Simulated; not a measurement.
# SiC (singlet): correlated methods under varied settings at distance Si1–C2 = 2.980 Å

What do other methods and options give for SiC (singlet) at this geometry, and how long do they take?

Program: an electronic-structure code, Gaussian basis. Level of theory: the settings change from run to run. These are calculated values, not measurements.

30 further runs of the same task are left out: 3 for a known fault of the program, 21 that didn't finish, 6 set aside as unsound or not needed.

## 1. The geometry

The geometry derives from a PBE0/def2-TZVP stationary point (not a proven minimum). One bond is set to the value named and the two fragments are kept rigid.

2 atoms, charge 0, spin multiplicity 1.

Atoms are counted from 1 here; the program's logs count them from 0.

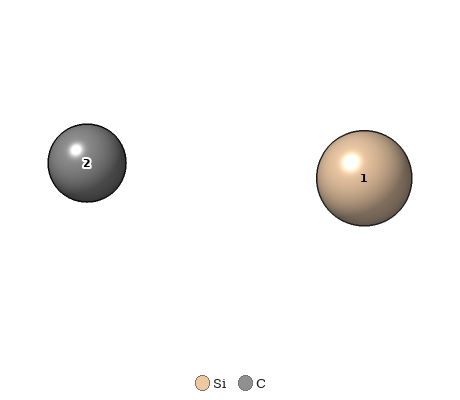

The geometry (silicon light orange, carbon grey); atoms are numbered from 1 in the order of the file.

## 2. HF/def2-SVPD

Input file in.yaml:

```yaml
crystal:
  periodic: [false, false, false]
  atoms:
    - {symbol: Si, position_ang: [0.000000, 0.000000, 0.000000]}
    - {symbol: C, position_ang: [0.000000, 0.000000, 2.980000]}
basis:
  gaussian: {orbitals: def2-SVPD, point_charges: [{charge: 1.00, position_ang: [3.433, 0.677, -0.713]}]}
magnetization: {spin_polarized: false}
hamiltonian: {xc: hf}
output: {orbitals: {seedname: orbitals}}
```

On the command line:

```console
$ dft run in.yaml --threads 1 --pin off --events-out ev --progress --plain --max-ram 2393MiB
```

The log of the run:

```text
Functional definition: HF
  name "HF"
  cite "Fock, Z. Phys. 61, 126 (1930) doi:10.1007/BF01340294"
  parent pbe
  exchange = exact_x
  correlation = 0
501 factors; their error is unknown
mean field evaluation 1: about -8875.3787 eV, gradient 2.0e1 eV
mean field evaluation 2: about -8869.8500 eV, gradient 4.1e1 eV
mean field evaluation 4: about -8878.0310 eV, gradient 3.6e0 eV
mean field evaluation 8: about -8878.9885 eV, gradient 9.4e-2 eV
mean field evaluation 16: about -8879.2803 eV, gradient 2.7e-4 eV
mean field evaluation 32: about -8879.0939 eV, gradient 6.2e-1 eV
mean field evaluation 64: about -8879.0260 eV, gradient 6.5e-1 eV
mean field evaluation 96: about -8878.0413 eV, gradient 7.8e-1 eV
mean field evaluation 128: about -8862.4581 eV, gradient 3.8e1 eV
mean field evaluation 160: about -8878.1054 eV, gradient 1.8e-1 eV
mean field evaluation 192: about -8872.4028 eV, gradient 1.2e1 eV
mean field evaluation 224: about -8875.0997 eV, gradient 3.9e0 eV
mean field -8879.28033278 eV, -326.3075336372 hartree, gradient 2.6e-5 eV, S^2 0.000000; 3 other end points of the search recorded, 0 dependent functions left out
reference -8879.28033278 eV, -326.3075336372 hartree; 10, 10 occupied and 34, 34 virtual orbitals, 501 factors
Total energy: -8879.28033278 eV, -326.3075336372 hartree
```

It took 0.42 s on 1 thread of Arm Neoverse V2, shared host.

## 3. MP2 on RHF/6-31G

Input file in.yaml:

```yaml
crystal:
  periodic: [false, false, false]
  atoms:
    - {symbol: Si, position_ang: [0.000000, 0.000000, 0.000000]}
    - {symbol: C, position_ang: [0.000000, 0.000000, 2.980000]}
basis:
  gaussian: {orbitals: 6-31G}
magnetization: {spin_polarized: false}
correlation: {method: mp2, electrons: outside_noble_gas}
accuracy: high
scf: {lower_state_search: off}
```

Same command.

The log of the run:

```text
Functional definition: HF
  name "HF"
  cite "Fock, Z. Phys. 61, 126 (1930) doi:10.1007/BF01340294"
  parent pbe
  exchange = exact_x
  correlation = 0
these checks for a lower state are left out or cut short: stability, starts, cluster_reference, orbital_swaps, neighbouring_geometries, increment
450 factors; integrals over basis functions are off by at most 2.9e-9 eV
mean field evaluation 1: about -8879.7290 eV, gradient 5.0e0 eV
mean field evaluation 2: about -8879.7288 eV, gradient 5.0e0 eV
mean field evaluation 4: about -8879.8872 eV, gradient 1.5e0 eV
mean field evaluation 8: about -8879.8961 eV, gradient 2.8e-2 eV
mean field evaluation 16: about -8881.1936 eV, gradient 3.8e-4 eV
mean field -8881.19364019 eV, -326.3778463876 hartree, gradient 4.0e-8 eV, S^2 0.000000; 0 other end points of the search recorded, 0 dependent functions left out
6 core orbitals not correlated: weight in the atoms' cores, before any rotation towards them, 1.000 or more for the frozen orbitals, at most 0.000 for the correlated occupied ones
reference -8881.19364019 eV, -326.3778463876 hartree; 4, 4 occupied and 12, 12 virtual orbitals, 450 factors
second order -1.90795230 eV of doubles, -0.00000000 eV of singles
Total energy: -8883.10159249 eV, -326.4479623413 hartree
Checks for a lower state left out: stability, starts, cluster_reference, orbital_swaps, neighbouring_geometries, increment
```

It took 0.15 s on 1 thread of Arm Neoverse V2, shared host.

## 4. MP2 on RHF/aug-cc-pVDZ

Input file in.yaml:

```yaml
crystal:
  periodic: [false, false, false]
  atoms:
    - {symbol: Si, position_ang: [0.000000, 0.000000, 0.000000]}
    - {symbol: C, position_ang: [0.000000, 0.000000, 2.980000]}
basis:
  gaussian: {orbitals: aug-cc-pVDZ}
magnetization: {spin_polarized: false}
correlation: {method: mp2, electrons: all}
```

Launched as before.

The log of the run:

```text
Functional definition: HF
  name "HF"
  cite "Fock, Z. Phys. 61, 126 (1930) doi:10.1007/BF01340294"
  parent pbe
  exchange = exact_x
  correlation = 0
520 factors; integrals over basis functions are off by at most 5.1e-4 eV
mean field evaluation 1: about -8879.0281 eV, gradient 1.9e1 eV
mean field evaluation 2: about -8879.0281 eV, gradient 1.9e1 eV
mean field evaluation 4: about -8881.0297 eV, gradient 2.2e0 eV
mean field evaluation 8: about -8881.0473 eV, gradient 8.1e-2 eV
mean field evaluation 16: about -8858.7343 eV, gradient 4.2e1 eV
mean field evaluation 32: about -8882.0423 eV, gradient 9.0e-3 eV
mean field evaluation 64: about -8882.0423 eV, gradient 1.3e-6 eV
mean field evaluation 96: about -8881.7646 eV, gradient 1.5e0 eV
mean field evaluation 128: about -8882.0192 eV, gradient 1.4e-1 eV
mean field evaluation 160: about -8881.1243 eV, gradient 1.1e-1 eV
mean field evaluation 192: about -8881.0474 eV, gradient 2.8e-5 eV
mean field -8882.04234171 eV, -326.4090355932 hartree, gradient 2.0e-6 eV, S^2 0.000000; 18 other end points of the search recorded, 0 dependent functions left out; unrestricted orbitals would lower it
mean field evaluation 224: about -8884.6568 eV, gradient 3.1e0 eV
unrestricted determinant -8884.78933566 eV, -326.5099857589 hartree, S^2 2.0368
reference -8882.04234171 eV, -326.4090355932 hartree; 10, 10 occupied and 40, 40 virtual orbitals, 520 factors
second order -4.05232258 eV of doubles, -0.00000000 eV of singles
Total energy: -8886.09466429 eV, -326.5579557012 hartree
```

Wall time 1.9 s (1 thread of Arm Neoverse V2, shared host).

## 5. CASSCF(8,6)/6-31G

Input file in.yaml:

```yaml
crystal:
  periodic: [false, false, false]
  atoms:
    - {symbol: Si, position_ang: [0.000000, 0.000000, 0.000000]}
    - {symbol: C, position_ang: [0.000000, 0.000000, 2.980000]}
basis:
  gaussian: {orbitals: 6-31G}
correlation: {active_space: {window: {electrons: 8, orbitals: 6}, states: [{multiplicity: 1, weights: [0.5, 1, 1]}, {multiplicity: 3, weights: [1]}]}}
output: {forces: true}
```

Launched as before.

The log of the run:

```text
Functional definition: HF
  name "HF"
  cite "Fock, Z. Phys. 61, 126 (1930) doi:10.1007/BF01340294"
  parent pbe
  exchange = exact_x
  correlation = 0
452 factors; integrals over basis functions are off by at most 4.3e-8 eV
mean field evaluation 1: about -8879.7291 eV, gradient 5.0e0 eV
mean field evaluation 2: about -8879.7288 eV, gradient 5.0e0 eV
mean field evaluation 4: about -8879.8872 eV, gradient 1.5e0 eV
mean field evaluation 8: about -8879.8961 eV, gradient 2.8e-2 eV
mean field evaluation 16: about -8881.1936 eV, gradient 3.2e-4 eV
mean field evaluation 32: about -8881.1927 eV, gradient 1.7e-1 eV
mean field evaluation 64: about -8881.0406 eV, gradient 9.7e-1 eV
mean field evaluation 96: about -8881.0571 eV, gradient 5.6e-1 eV
mean field evaluation 128: about -8880.4111 eV, gradient 4.3e0 eV
mean field evaluation 160: about -8880.6887 eV, gradient 4.9e-2 eV
mean field evaluation 192: about -8878.6847 eV, gradient 1.3e1 eV
mean field evaluation 224: about -8881.1208 eV, gradient 3.6e-1 eV
mean field -8881.19364017 eV, -326.3778463869 hartree, gradient 3.1e-6 eV, S^2 0.000000; 18 other end points of the search recorded, 0 dependent functions left out
reference -8881.19364017 eV, -326.3778463869 hartree; 10, 10 occupied and 12, 12 virtual orbitals, 452 factors
state -8884.67994245 eV, -326.5059656326 hartree
state -8882.26011540 eV, -326.4170386289 hartree
state -8882.25495991 eV, -326.4168491680 hartree
state -8884.71163857 eV, -326.5071304437 hartree
the calculation of the forces begins
Total energy: -8883.30476717 eV, -326.4554288734 hartree
Atom 0 at     0.000000     0.000000     0.000000 Å, force     0.000000     0.000000     0.356090 eV/Å
Atom 1 at     0.000000     0.000000     2.980000 Å, force    -0.000000    -0.000000    -0.356090 eV/Å
Dipole moment:     0.000000     0.000000     0.191359 e Å
```

Wall time 2.8 s (1 thread of Arm Neoverse V2, shared host).

From the report: 225 determinants; active occupations (of the averaged states) 2.00, 1.99, 1.43, 1.04, 1.00, 0.54.

## 6. MP2 on UHF/6-31G

Input file in.yaml:

```yaml
crystal:
  periodic: [false, false, false]
  atoms:
    - {symbol: Si, position_ang: [0.000000, 0.000000, 0.000000]}
    - {symbol: C, position_ang: [0.000000, 0.000000, 2.980000]}
basis:
  gaussian: {orbitals: 6-31G}
magnetization: {spin_polarized: true, initial_magnetization: 0}
correlation: {method: mp2, electrons: outside_noble_gas}
accuracy: high
```

Same command.

The log of the run:

```text
Functional definition: HF
  name "HF"
  cite "Fock, Z. Phys. 61, 126 (1930) doi:10.1007/BF01340294"
  parent pbe
  exchange = exact_x
  correlation = 0
450 factors; integrals over basis functions are off by at most 2.9e-9 eV
mean field evaluation 1: about -8879.7034 eV, gradient 3.5e0 eV
mean field evaluation 2: about -8879.7338 eV, gradient 3.5e0 eV
mean field evaluation 4: about -8879.8871 eV, gradient 1.1e0 eV
mean field evaluation 8: about -8879.8979 eV, gradient 1.5e-1 eV
mean field evaluation 16: about -8881.1936 eV, gradient 2.3e-3 eV
mean field evaluation 32: about -8883.2153 eV, gradient 1.6e0 eV
mean field evaluation 64: about -8883.4775 eV, gradient 5.7e-2 eV
mean field evaluation 96: about -8883.4465 eV, gradient 1.5e-1 eV
mean field evaluation 128: about -8884.6221 eV, gradient 9.5e-6 eV
mean field evaluation 160: about -8884.7472 eV, gradient 7.6e-1 eV
mean field evaluation 192: about -8881.1936 eV, gradient 4.5e-5 eV
mean field evaluation 224: about -8884.7692 eV, gradient 6.0e-4 eV
mean field evaluation 256: about -8884.6154 eV, gradient 1.9e-8 eV
mean field evaluation 288: about -8884.6154 eV, gradient 5.9e-6 eV
mean field evaluation 320: about -8884.7692 eV, gradient 6.7e-8 eV
mean field evaluation 352: about -8884.7654 eV, gradient 1.7e-1 eV
mean field evaluation 384: about -8884.1627 eV, gradient 4.8e0 eV
mean field evaluation 416: about -8884.6165 eV, gradient 8.7e-1 eV
mean field evaluation 448: about -8884.5767 eV, gradient 9.4e-2 eV
mean field evaluation 480: about -8879.4572 eV, gradient 3.9e0 eV
mean field evaluation 512: about -8883.2668 eV, gradient 2.0e0 eV
mean field evaluation 544: about -8883.4525 eV, gradient 2.2e-1 eV
mean field evaluation 576: about -8879.8960 eV, gradient 1.2e-1 eV
mean field evaluation 608: about -8884.7485 eV, gradient 2.1e-1 eV
mean field -8884.76920173 eV, -326.5092458509 hartree, gradient 1.0e-8 eV, S^2 1.996702; 30 other end points of the search recorded, 0 dependent functions left out
6 core orbitals not correlated: weight in the atoms' cores, before any rotation towards them, 1.000 or more for the frozen orbitals, at most 0.000 for the correlated occupied ones
reference -8884.76920173 eV, -326.5092458509 hartree; 4, 4 occupied and 12, 12 virtual orbitals, 450 factors
second order -1.09770472 eV of doubles, -0.00000000 eV of singles
Total energy: -8885.86690645 eV, -326.5495857551 hartree
```

Wall time 1.4 s (1 thread of Arm Neoverse V2, shared host).

From the report: ⟨S²⟩ of the determinant 1.997 (pure singlet: 0.00). The determinant is far from a pure spin state, so its energy mixes those of several spin states (harmless only where they are near-degenerate, as at dissociation).

## 7. CCSDT on RHF/def2-SVPD

Input file in.yaml:

```yaml
crystal:
  periodic: [false, false, false]
  atoms:
    - {symbol: Si, position_ang: [0.000000, 0.000000, 0.000000]}
    - {symbol: C, position_ang: [0.000000, 0.000000, 2.980000]}
basis:
  gaussian: {orbitals: def2-SVPD}
magnetization: {spin_polarized: false}
correlation: {method: ccsdt, electrons: outside_noble_gas}
scf: {lower_state_search: full}
output: {forces: true}
```

Launched as before.

The log of the run:

```text
Functional definition: HF
  name "HF"
  cite "Fock, Z. Phys. 61, 126 (1930) doi:10.1007/BF01340294"
  parent pbe
  exchange = exact_x
  correlation = 0
686 factors; integrals over basis functions are off by at most 2.4e-7 eV
mean field evaluation 1: about -8874.9282 eV, gradient 2.0e1 eV
mean field evaluation 2: about -8874.9284 eV, gradient 2.0e1 eV
mean field evaluation 4: about -8877.0803 eV, gradient 2.4e0 eV
mean field evaluation 8: about -8877.0802 eV, gradient 1.2e-1 eV
mean field evaluation 16: about -8878.1408 eV, gradient 1.8e-6 eV
mean field evaluation 32: about -8877.0801 eV, gradient 4.0e-6 eV
mean field evaluation 64: about -8870.8207 eV, gradient 2.3e1 eV
mean field evaluation 96: about -8873.0910 eV, gradient 2.0e1 eV
mean field evaluation 128: about -8878.1382 eV, gradient 7.3e-2 eV
mean field evaluation 160: about -8878.1350 eV, gradient 6.4e-1 eV
mean field evaluation 192: about -8877.2909 eV, gradient 3.3e-1 eV
mean field evaluation 224: about -8853.9675 eV, gradient 1.8e1 eV
mean field evaluation 256: about -8878.1405 eV, gradient 4.9e-4 eV
mean field evaluation 288: about -8878.1407 eV, gradient 2.0e-2 eV
mean field evaluation 320: about -8877.6620 eV, gradient 5.9e-2 eV
mean field evaluation 352: about -8877.2913 eV, gradient 1.0e-3 eV
mean field evaluation 384: about -8875.1119 eV, gradient 1.5e0 eV
mean field evaluation 416: about -8877.6621 eV, gradient 3.6e-2 eV
mean field evaluation 448: about -8856.8817 eV, gradient 4.5e1 eV
mean field evaluation 480: about -8877.6356 eV, gradient 1.8e0 eV
mean field evaluation 512: about -8878.1403 eV, gradient 1.1e-1 eV
mean field evaluation 544: about -8876.2212 eV, gradient 2.2e-2 eV
mean field evaluation 576: about -8870.8031 eV, gradient 1.8e-3 eV
mean field evaluation 608: about -8877.1350 eV, gradient 5.0e0 eV
mean field evaluation 640: about -8878.1408 eV, gradient 7.5e-4 eV
mean field -8878.14075024 eV, -326.2656547513 hartree, gradient 1.8e-6 eV, S^2 0.000000; 20 other end points of the search recorded, 0 dependent functions left out; unrestricted orbitals would lower it
mean field evaluation 672: about -8881.0055 eV, gradient 1.1e-1 eV
mean field evaluation 704: about -8878.1407 eV, gradient 9.8e-3 eV
mean field evaluation 736: about -8881.0111 eV, gradient 1.5e-3 eV
mean field evaluation 768: about -8880.4470 eV, gradient 2.9e0 eV
mean field evaluation 800: about -8881.7337 eV, gradient 9.5e-2 eV
mean field evaluation 832: about -8881.7012 eV, gradient 4.1e0 eV
mean field evaluation 864: about -8881.7636 eV, gradient 2.6e0 eV
mean field evaluation 896: about -8881.8718 eV, gradient 6.3e-2 eV
mean field evaluation 928: about -8881.8733 eV, gradient 4.9e-2 eV
mean field evaluation 960: about -8881.7594 eV, gradient 7.0e-3 eV
mean field evaluation 992: about -8881.8554 eV, gradient 6.8e-4 eV
mean field evaluation 1024: about -8881.7403 eV, gradient 4.0e-1 eV
mean field evaluation 1056: about -8881.8481 eV, gradient 1.1e0 eV
mean field evaluation 1088: about -8876.8578 eV, gradient 1.0e1 eV
mean field evaluation 1120: about -8880.9412 eV, gradient 8.1e-1 eV
mean field evaluation 1152: about -8881.7671 eV, gradient 6.2e-1 eV
mean field evaluation 1184: about -8881.7147 eV, gradient 2.1e-1 eV
mean field evaluation 1216: about -8877.0917 eV, gradient 5.6e-1 eV
mean field evaluation 1248: about -8875.0910 eV, gradient 1.7e-6 eV
determinant -8878.14075024 eV, -326.2656547513 hartree, with singles and doubles -8883.33655731 eV, -326.4565971392 hartree
determinant -8878.14051218 eV, -326.2656460027 hartree, with singles and doubles -8883.21904553 eV, -326.4522786611 hartree
determinant -8877.66212151 eV, -326.2480654698 hartree, with singles and doubles -8882.94319412 eV, -326.4421413089 hartree
determinant -8877.29133744 eV, -326.2344394066 hartree, with singles and doubles -8882.60375280 eV, -326.4296670702 hartree
determinant -8877.08005761 eV, -326.2266750162 hartree, with singles and doubles -8885.03390404 eV, -326.5189734811 hartree
determinant -8876.22122619 eV, -326.1951135437 hartree, with singles and doubles -8881.17523750 eV, -326.3771701013 hartree
determinant -8875.05239359 eV, -326.1521597380 hartree, with singles and doubles -8883.32917131 eV, -326.4563257090 hartree
determinant -8877.08005761 eV, -326.2266750162 hartree, with singles and doubles -8885.03392923 eV, -326.5189744069 hartree
determinant -8877.08005761 eV, -326.2266750162 hartree, with singles and doubles -8885.13220047 eV, -326.5225858082 hartree
determinant -8877.08005761 eV, -326.2266750162 hartree, with singles and doubles -8885.13219241 eV, -326.5225855123 hartree
unrestricted determinant -8881.87454085 eV, -326.4028690254 hartree, S^2 2.0298
6 core orbitals not correlated: weight in the atoms' cores, before any rotation towards them, 1.000 or more for the frozen orbitals, at most 0.000 for the correlated occupied ones
reference -8877.08005761 eV, -326.2266750162 hartree; 4, 4 occupied and 34, 34 virtual orbitals, 686 factors
second order -7.84743937 eV of doubles, -0.00000000 eV of singles
cycle   1  -6.64351706 eV  change    -1.0e0 eV  update   1.5e-1
cycle   2  -7.53670460 eV  change   -8.9e-1 eV  update   9.6e-2
cycle   3  -7.82917551 eV  change   -2.9e-1 eV  update   6.4e-2
cycle   4  -8.07205059 eV  change   -2.4e-1 eV  update   5.1e-2
cycle   5  -8.53102190 eV  change   -4.6e-1 eV  update   4.3e-2
cycle   6  -8.70499805 eV  change   -1.7e-1 eV  update   3.1e-2
cycle   7  -8.87179929 eV  change   -1.7e-1 eV  update   2.5e-2
cycle   8  -9.07458501 eV  change   -2.0e-1 eV  update   1.4e-2
cycle   9  -9.14135597 eV  change   -6.7e-2 eV  update   9.4e-3
cycle  10  -9.03682232 eV  change    1.0e-1 eV  update   5.6e-3
cycle  11  -9.08024491 eV  change   -4.3e-2 eV  update   4.6e-3
cycle  12  -9.07295650 eV  change    7.3e-3 eV  update   3.3e-3
cycle  13  -9.10328890 eV  change   -3.0e-2 eV  update   1.9e-3
cycle  14  -9.09761331 eV  change    5.7e-3 eV  update   1.1e-3
cycle  15  -9.09940631 eV  change   -1.8e-3 eV  update   4.3e-4
cycle  16  -9.09968615 eV  change   -2.8e-4 eV  update   2.5e-4
cycle  17  -9.09991475 eV  change   -2.3e-4 eV  update   1.8e-4
cycle  18  -9.10006348 eV  change   -1.5e-4 eV  update   1.3e-4
cycle  19  -9.10013507 eV  change   -7.2e-5 eV  update   1.1e-4
cycle  20  -9.10013229 eV  change    2.8e-6 eV  update   8.7e-5
cycle  21  -9.09981087 eV  change    3.2e-4 eV  update   7.1e-5
cycle  22  -9.09976285 eV  change    4.8e-5 eV  update   5.3e-5
cycle  23  -9.09976850 eV  change   -5.7e-6 eV  update   4.3e-5
cycle  24  -9.09984233 eV  change   -7.4e-5 eV  update   2.8e-5
cycle  25  -9.09994440 eV  change   -1.0e-4 eV  update   1.7e-5
cycle  26  -9.09992948 eV  change    1.5e-5 eV  update   1.2e-5
cycle  27  -9.09993720 eV  change   -7.7e-6 eV  update   8.6e-6
cycle  28  -9.09992132 eV  change    1.6e-5 eV  update   6.7e-6
cycle  29  -9.09991589 eV  change    5.4e-6 eV  update   5.9e-6
cycle  30  -9.09992462 eV  change   -8.7e-6 eV  update   5.4e-6
cycle  31  -9.09994298 eV  change   -1.8e-5 eV  update   4.9e-6
cycle  32  -9.09994324 eV  change   -2.6e-7 eV  update   4.1e-6
cycle  33  -9.09995118 eV  change   -7.9e-6 eV  update   3.4e-6
cycle  34  -9.09993961 eV  change    1.2e-5 eV  update   2.8e-6
cycle  35  -9.09993784 eV  change    1.8e-6 eV  update   2.1e-6
cycle  36  -9.09994138 eV  change   -3.5e-6 eV  update   1.4e-6
cycle  37  -9.09994352 eV  change   -2.1e-6 eV  update   1.0e-6
cycle  38  -9.09994494 eV  change   -1.4e-6 eV  update   7.1e-7
cycle  39  -9.09994366 eV  change    1.3e-6 eV  update   5.7e-7
cycle  40  -9.09994266 eV  change    1.0e-6 eV  update   4.5e-7
cycle  41  -9.09994132 eV  change    1.3e-6 eV  update   3.6e-7
cycle  42  -9.09994162 eV  change   -3.0e-7 eV  update   3.2e-7
cycle  43  -9.09994156 eV  change    5.7e-8 eV  update   2.4e-7
cycle  44  -9.09994189 eV  change   -3.3e-7 eV  update   1.7e-7
cycle  45  -9.09994164 eV  change    2.5e-7 eV  update   1.2e-7
cycle  46  -9.09994191 eV  change   -2.6e-7 eV  update   1.2e-7
WARN: these amplitudes may be one of several solutions (largest doubles amplitude 0.65, level shift 4.68 eV)
the calculation of the forces begins
Total energy: -8886.17999952 eV, -326.5610917131 hartree
Atom 0 at     0.000000     0.000000     0.000000 Å, force     0.000000    -0.000000     0.568283 eV/Å
Atom 1 at     0.000000     0.000000     2.980000 Å, force    -0.000000     0.000000    -0.568283 eV/Å
Dipole moment:    -0.000000     0.000000    -0.138160 e Å
```

Wall time 34 s (1 thread of Arm Neoverse V2, shared host).

From the report: correlation -9.0999 eV; T1 0.054; largest double amplitude 0.65. The report flags that the cluster equations may have other roots.

## 8. The runs in one table

Where basis and cores are those of an earlier FCI/6-31G run (-8886.7936 eV), and the state is the same kind, the miss against it is given. † marks a result that the program doubts.

| level | correlated | functions | energy (eV) | from FCI (meV) | time |
| --- | --- | --- | --- | --- | --- |
| HF/def2-SVPD (beside a point charge) |  | 44 | -8879.2803 |  | 0.42 s |
| MP2 on RHF/6-31G | outside noble gas | 22 | -8883.1016 | 3692.0 | 0.15 s |
| MP2 on RHF/aug-cc-pVDZ | all | 50 | -8886.0947 |  | 1.9 s |
| CASSCF(8,6)/6-31G (mean of several states) |  | 22 | -8883.3048 |  | 2.8 s |
| MP2 on UHF/6-31G | outside noble gas | 22 | -8885.8669 | 926.7 | 1.4 s |
| CCSDT on RHF/def2-SVPD † | outside noble gas | 44 | -8886.1800 |  | 34 s |

## 9. What came out

```
quantity                           value
    runs                               6
quickest        MP2 on RHF/6-31G, 0.15 s
 slowest  CCSDT on RHF/def2-SVPD †, 34 s
```

**Reading.** Total energies in different bases, with other cores or another treatment of relativity can't be set against each other. CCSDT on RHF/def2-SVPD † took 227 times as long as MP2 on RHF/6-31G; the jobs differ in more than the method. Among the correlated runs with a miss given, it spans +927 to +3692 meV.
